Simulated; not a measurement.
# C: what the fields show

```
C
1.0
     2.45515    0.00000    0.00000
    -1.22757    2.12622    0.00000
     0.00000    0.00000   10.07763
C
6
Direct
  0.66667 0.33333 0.16667
  0.33333 0.66667 0.50000
  0.00000 0.00000 0.83334
  0.00000 0.00000 0.16666
  0.66667 0.33333 0.50000
  0.33333 0.66667 0.83333
```

Space group R-3m; started from the measured structure prototype, which need not be the ambient phase; computed pressure about 5 GPa in this cell.

These are results of DFT, PBE, plane waves, PAW, not measurements.

In a PAW calculation such maps are meaningful between the atoms, not at the nuclei.

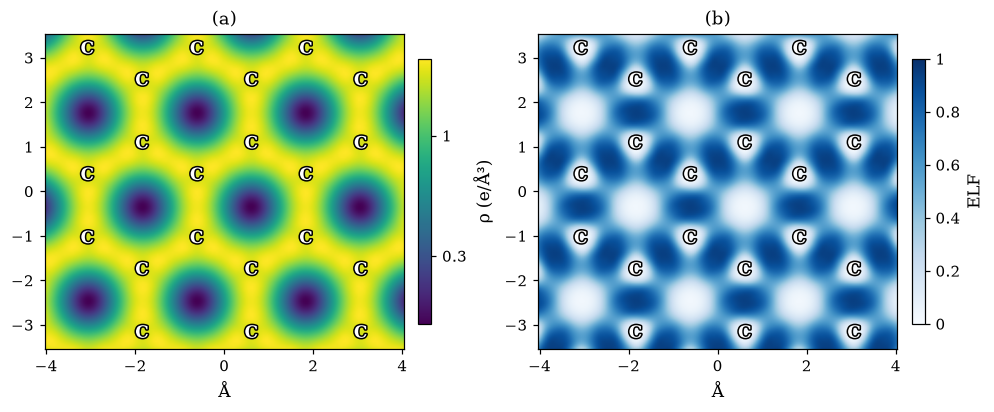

Figure 1. (a) valence charge density (pseudo); (b) ELF on the (001) plane of the conventional cell.

### Describe what can be read from this map.

The section cuts through C sites.
C–C (1.42 Å): the density is about 2 e/Å³ at the midpoint; the ELF peaks at about 0.95 between the atoms; localised, covalent bonding.
Between the atoms the lowest density in this plane is 0.15 e/Å³.

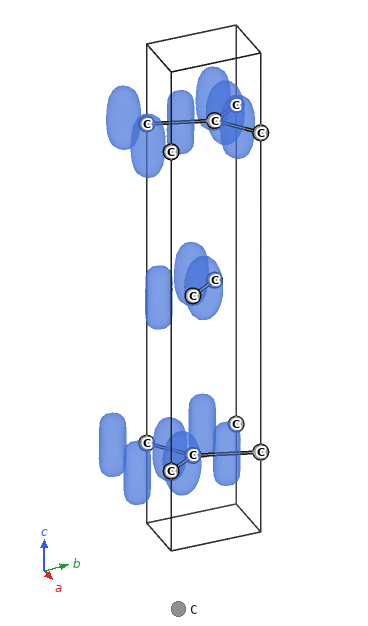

Figure 2. Isosurface of the ELF at 0.8 (blue), seen slightly off an axis. Only the valence region is drawn (cores and ρ < 0.01 e/Å³ removed). Sticks mark near contacts.

### Describe the localisation domains.

The surface consists of nine regions between bonded C–C atoms (shared pairs), counted in one cell of 6 atoms. Any copies at cell faces, edges or corners count once.

Time and hardware: the PBE band structure behind this (2 atoms in its input) took 2.8 s on one thread (processor not recorded). Command: `dft run input.yaml --threads 1 --pin off --max-ram 2304MiB --backend cpu --events-out ev --progress --plain --runs-dir out`. The program was a development build.
